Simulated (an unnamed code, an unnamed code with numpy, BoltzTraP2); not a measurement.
# MnCl2 (Scacchite): band edges, effective masses and transport, part 5 of 5

Wanted: the gap, valleys, effective masses and constant-relaxation-time transport of MnCl2 (Scacchite).

unnamed code; DFT PBEsol, scalar-relativistic, plane waves, PAW.

So far. Step 6 (Bands over the whole zone): No band crosses the Fermi level on this path. Step 7 (Curvature at the band edges): The refined gap is 1.458 eV, 15 meV under the value on the ground-state mesh, which misses an extremum.

The database entry behind the starting cell has ideal inner coordinates that were not refined, so it need not match the best structure at ambient conditions.

## (8) Transport from the interpolated bands (continued)

Mean of the diagonal. Table of Seebeck coefficient by p-type doping:

```
p-type doping (cm^-3)  300 K (μV/K)  600 K (μV/K)  900 K (μV/K)
               1.0e17           940          1034           182
               1.0e18           742           836           818
               3.0e18           647           741           763
               1.0e19           544           637           664
               3.0e19           451           543           570
               1.0e20           351           439           466
               3.0e20           267           346           371
               1.0e21           185           244           267
```

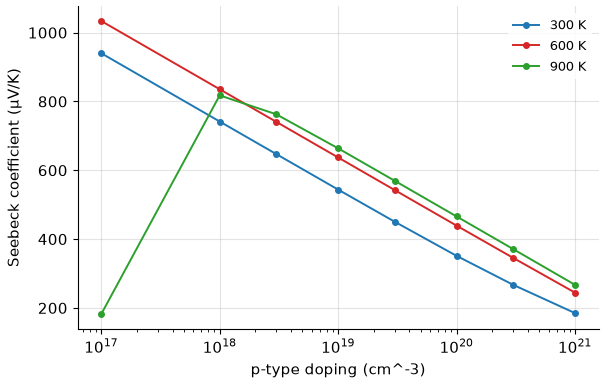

Seebeck coefficient against p-type doping.

The density of states has structure finer than the step of the table below, so its rows give means over 0.25 eV, whole bins alone (the curve runs from -1.5 to 2.94 eV). Peaks (eV: height): -0.160: 6.27, 1.860: 4.16, 2.480: 17.6.

Table of density of states by energy, zero at the valence-band maximum; means over each step:

```
energy (eV)  density of states (states/eV/cell)
      -1.00                                   0
      -0.75                             0.00651
      -0.50                                2.13
      -0.25                                4.98
       0.00                               0.887
       0.25                                   0
       0.50                                   0
       0.75                                   0
       1.00                                   0
       1.25                                   0
       1.50                               0.628
       1.75                                2.00
       2.00                                2.29
       2.25                                2.81
       2.50                                4.27
       2.75                               0.460
```

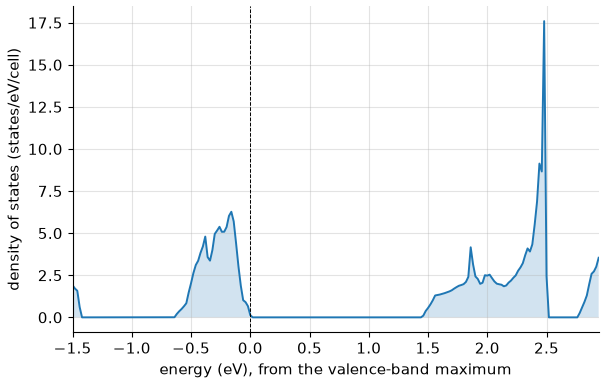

Density of states, plotted against energy.

Settings: bands on 18×18×18 points, 3243 star functions (5 a point), sums on 120×120×120; no shift of the gap.

## (9) The same bands in BoltzTraP2

BoltzTraP2 reads the same dense bands, as an independent check.

This step: DFT PBEsol, scalar-relativistic, plane waves, PAW; rigid bands, constant relaxation time (BoltzTraP2 26.3.1).

Started as:

```bash
$ btp2 -vv -n 2 interpolate -m 5 -e -0.1 -E 0.1 boltztrap.boltztrap
$ btp2 -vv -n 2 integrate interpolation.bt2 250:800:250
```

Numbers of over 12 decimals in the logs are rounded to 6 here.

The log of the run:

```text
[... loader messages cut ...]
INFO    │ successfully loaded a VASP calculation
INFO    │ Fermi energy: 0.191597
INFO    │ Number of independent second-order linear response tensors: 2
INFO    │ Nvalence (before BANDANA) = 29.0
INFO    │ BANDANA output
INFO    │ 12 0.084115 0.094376 True
INFO    │ 13 0.084231 0.105336 True
INFO    │ 14 0.100439 0.111935 True
INFO    │ 15 0.142068 0.164802 True
INFO    │ 16 0.152005 0.164802 True
INFO    │ 17 0.285875 0.371373 True
INFO    │ 36 0.218394 0.243407 True
INFO    │ 37 0.233271 0.255009 True
INFO    │ 38 0.243297 0.256484 True
INFO    │ 39 0.266755 0.282758 True
INFO    │ 40 0.273568 0.289354 True
INFO    │ Nvalence (after BANDANA chops off low and high lying bands) = 5.0
INFO    │ there are 580 irreducible k points in the input
INFO    │ 2900 irreducible k points have been requested
INFO    │ 12 unique rotations
INFO    │ 34800 total k points in the sphere
INFO    │ 3057 irreducible k points have been generated
INFO    │ the interpolation took 0.994 s
INFO    │ about to save the results to <dir>
INFO    │ saving the results took 0.145 s
INFO    │ successfully loaded a BT2 calculation
INFO    │ Fermi energy: 0.191597
INFO    │ sucessfully loaded interpolation.bt2
INFO    │ rebuilding the bands took 1.02 s
INFO    │ computing the DOS took 0.877 s
INFO    │ smoothing the DOS took 0.000614 s
INFO    │ Temperatures: [250. 500. 750.]
INFO    │ Fermi level from DFT: 0.191597
INFO    │ Refined Fermi level: 0.191593
INFO    │ Intrinsic chemical potential for each T: [0.19159332 0.19159332 0.19159332]
INFO    │ Chemical potentials: [0.10609667 0.10649248 0.1068883  0.10728412 0.10767994 0.10807575
INFO    │  ...
INFO    │ computing the FD moments took 0.156 s
INFO    │ trace output
```

Elapsed: 6.2 s, on 2 threads of Arm Neoverse V2, shared host; peak memory 0.98 GiB; 7.9 s of CPU time.

Resolved: 1.6 or more steps of the interpolation mesh to the thermal or Fermi wavevector, and some 400 points in the thermal shell; interpolated between the rows of .condtens and .halltens to the stated doping; y agrees with x. Transport, by row:

```
T (K)  doping (cm^-3, + holes)  mu - E_VBM (eV)  S x (uV/K)  S z (uV/K)  sigma/tau x (1/(Ω m s))  sigma/tau z (1/(Ω m s))  kappa_e/tau x (W/(m K s))  kappa_e/tau z (W/(m K s))  R_H xyz, B along z (cm³/C)  resolved by the mesh
  250                 -1.00e21            1.558       -87.3       -26.5                  2.04e19                  2.19e18                    1.07e14                    9.57e12                    -0.00359                   yes
  250                 -3.00e20            1.499      -157.8      -109.9                  6.41e18                  1.12e18                    3.31e13                    3.89e12                     -0.0124                   yes
  250                 -1.00e20            1.463      -236.7        -196                  2.17e18                  4.37e17                    1.10e13                    1.43e12                     -0.0377                   yes
  250                 -3.00e19            1.433      -333.9      -295.8                  6.55e17                  1.38e17                    3.26e12                    4.44e11                      -0.126                   yes
  250                 -1.00e19            1.408      -426.4      -389.2                  2.19e17                  4.69e16                    1.09e12                    1.50e11                       -0.38                   yes
  250                 -1.00e18            1.357      -623.8        -587                  2.19e16                  4.72e15                    1.08e11                    1.50e10                        -3.8                   yes
  250                  1.00e18           0.1128       676.8       752.2                  1.42e16                  9.41e14                    7.47e10                     9.91e9                        10.3                   yes
  250                  1.00e19           0.0629         479         556                  1.41e17                  9.41e15                    7.50e11                    9.91e10                        1.02                   yes
  250                  3.00e19           0.0385       385.5       465.7                  4.24e17                  2.82e16                    2.26e12                    2.95e11                        0.34                   yes
  250                  1.00e20             0.01       285.9         376                  1.40e18                  9.50e16                    7.62e12                    9.55e11                       0.101                   yes
  250                  3.00e20          -0.0203         203       309.3                  4.11e18                  3.06e17                    2.34e13                    2.62e12                      0.0322                   yes
  250                  1.00e21          -0.0638       136.1       226.3                  1.27e19                  1.45e18                    7.41e13                    7.82e12                     0.00831                   yes
  500                 -1.00e21            1.542      -141.2       -67.3                  1.95e19                  1.69e18                    1.71e14                    1.04e13                    -0.00353                   yes
  500                 -3.00e20            1.465      -233.9      -164.5                  6.06e18                  7.38e17                    5.18e13                    3.57e12                     -0.0121                   yes
  500                 -1.00e20             1.41      -324.2      -257.4                  2.04e18                  2.76e17                    1.73e13                    1.24e12                     -0.0365                   yes
  500                 -3.00e19            1.355      -426.3      -360.5                  6.16e17                  8.62e16                    5.21e12                    3.80e11                      -0.122                   yes
  500                 -1.00e19            1.307      -520.4        -455                  2.06e17                  2.90e16                    1.74e12                    1.27e11                      -0.366                   yes
  500                 -1.00e18            1.207      -718.6      -653.3                  2.06e16                  2.92e15                    1.74e11                    1.27e10                       -3.66                   yes
  500                  1.00e18           0.2838       793.2         866                  1.16e16                  1.58e15                    9.31e10                    1.20e10                        8.09                   yes
  500                  1.00e19           0.1845         595       667.6                  1.16e17                  1.58e16                    9.30e11                    1.21e11                       0.807                   yes
  500                  3.00e19           0.1369       500.7         573                  3.47e17                  4.75e16                    2.78e12                    3.61e11                       0.268                   yes
  500                  1.00e20           0.0839       398.2       469.2                  1.15e18                  1.60e17                    9.19e12                    1.20e12                      0.0796                   yes
  500                  3.00e20           0.0337       306.9       374.2                  3.40e18                  4.92e17                    2.68e13                    3.55e12                      0.0257                   yes
  500                  1.00e21          -0.0272       212.6       267.7                  1.08e19                  1.77e18                    8.19e13                    1.17e13                     0.00691                   yes
  750                 -1.00e21            1.516      -175.6       -98.7                  1.82e19                  1.30e18                    2.04e14                    9.50e12                    -0.00346                   yes
  750                 -3.00e20            1.417      -274.7      -199.8                  5.66e18                  5.17e17                    6.18e13                    3.10e12                     -0.0118                   yes
  750                 -1.00e20             1.34      -367.7      -293.8                  1.91e18                  1.88e17                    2.07e13                    1.06e12                     -0.0356                   yes
  750                 -3.00e19             1.26      -470.9      -397.4                  5.74e17                  5.80e16                    6.21e12                    3.21e11                      -0.119                   yes
  750                 -1.00e19            1.188      -565.4        -492                  1.92e17                  1.95e16                    2.07e12                    1.07e11                      -0.357                   yes
  750                 -1.00e18            1.039      -763.6      -690.3                  1.92e16                  1.96e15                    2.10e11                    1.11e10                       -3.57                   yes
  750                  1.00e18           0.4772       836.3       881.9                  9.55e15                  1.71e15                    8.47e10                    1.41e10                        6.97                   yes
  750                  1.00e19           0.3283       638.5       683.9                  9.54e16                  1.71e16                    7.47e11                    1.29e11                       0.697                   yes
  750                  3.00e19           0.2571       543.9       589.1                  2.86e17                  5.12e16                    2.24e12                    3.86e11                       0.232                   yes
  750                  1.00e20           0.1786       440.5       485.1                  9.50e17                  1.71e17                    7.41e12                    1.29e12                      0.0691                   yes
  750                  3.00e20           0.1056       346.6       389.8                  2.82e18                  5.17e17                    2.18e13                    3.87e12                      0.0226                   yes
  750                  1.00e21           0.0211       245.1       283.7                  9.07e18                  1.75e18                    6.89e13                    1.30e13                     0.00632                   yes
```

## (10) Results

- gap: 1.458 eV, indirect
- valence-band maximum: T
- conduction-band minimum: F
- electron masses (mₑ): 0.75, 2.49, 5.73
- electron valleys: 3
- hole masses along [100], from the top branch down (mₑ): 3.14, 0.583
- hole masses along [001], from the top branch down (mₑ): 16.6, 16.6
- Seebeck coefficient at 300 K, n-type 1e19 cm⁻³ (x, y, z): -454, -454, -408 µV/K
- Seebeck coefficient at 300 K, p-type 1e19 cm⁻³ (x, y, z): 512, 512, 609 µV/K

MnCl2 (Scacchite) has an indirect gap of 1.46 eV at this level, from T to F, with conductivity masses of 1.6 mₑ (from the curvature) for electrons and 3 mₑ (thermal average) for holes. The conduction valley is strongly anisotropic: its heaviest mass is 7.6 times its lightest. At 1e20 cm⁻³ and 300 K the power factor over τ is about equal for electrons and holes. At low doping and high temperature, carriers excited across this gap cut the Seebeck coefficient and raise the Lorenz number. Between 1e17 and 1e18 cm⁻³ the Seebeck coefficient of holes falls by 198 µV/K, the (k/e) ln 10 = 198 µV/K a decade of a non-degenerate gas. At 300 K and 1e18 cm⁻³ the holes give a Lorenz number of 2.19e-8 V²/K², against 1.86e-8 for one parabolic band: non-parabolic or further bands raise it, and so does an edge that the interpolation resolves poorly, so the value is rough. Semilocal functionals usually give gaps that are too small, and light masses that are too light along with them. The cell carries a net moment that comes from the starting order; the ground state may order otherwise, with other bands. If the crystal is layered, the relaxed spacing and all that follows from it lack the dispersion forces that bind the layers. With a net moment the two band edges can belong to opposite spins, so this gap need not be an optical one.

[Launcher and loader lines and one remark on files are left out of these logs.]

[Logs are printed without paths, hosts, clocks, repeated set-up lines and the standing remarks that a program may print on its own settings, such as how far it seeks lower states.]

[Hosts, paths, dates, database ids (printed as entryN), source tags and the programs' standing remarks are cut or masked in the printed files.]
